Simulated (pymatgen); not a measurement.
# X-ray and neutron powder patterns of Ba₃CuRu₂O₉

Ba₃CuRu₂O₉, orthorhombic, space group Cmcm (No. 63), a = 5.675 Å, b = 10.277 Å and c = 14.221 Å (computed by DFT). The two patterns below are simulations from the same structure, for Cr Kα radiation (2.2910 Å) and neutrons of 1.594 Å (without magnetic scattering). The axis Q = 4π sin θ/λ doesn’t depend on the wavelength, so lines of the same planes stand at the same place.

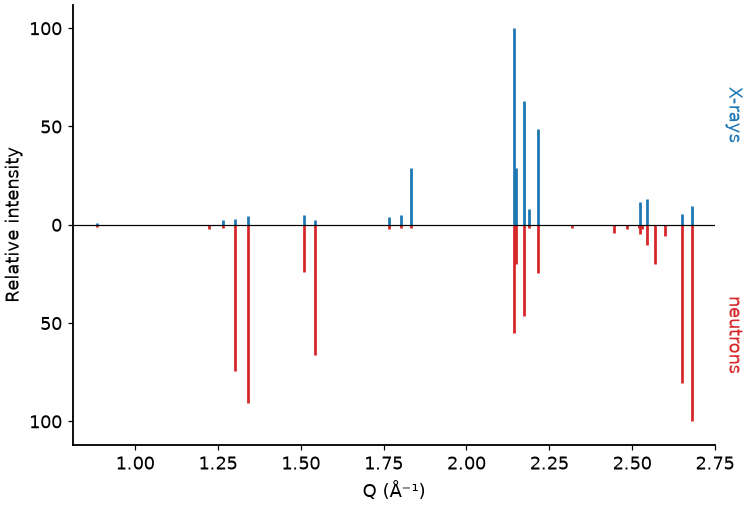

In the range that both cover, (130) (d = 2.933 Å) is the strongest line with X-rays and (222) (d = 2.345 Å) with neutrons. (222) goes from 9 % with X-rays to 100 % with neutrons. (130) goes from 100 % with X-rays to 55 % with neutrons. X-rays scatter from electrons, so Ba with 56 of them outweighs O with 8, and the atoms' scattering falls off towards high Q. Neutrons scatter from nuclei, without such a fall-off, and with scattering lengths that have nothing to do with the number of electrons: 5.1 fm for Ba, 7.0 fm for Ru, 7.7 fm for Cu and 5.8 fm for O. The X-ray pattern was computed with B factors of 0.9 to 2.0 Å², the neutron pattern with B factors of 0.8 to 1.9 Å². Both patterns are scaled to their strongest line in the range shown; lines under about 0.5 % are missing. The run says nothing on whether this crystal structure is the stable one.

Measured cost of the runs behind these results (pymatgen, Ba3CuRu2O9), all on 1 thread of Arm Neoverse V1, shared host:

| run | wall time |
| --- | --- |
| X-ray powder pattern | 1.5 s |
| neutron powder pattern | 1.5 s |
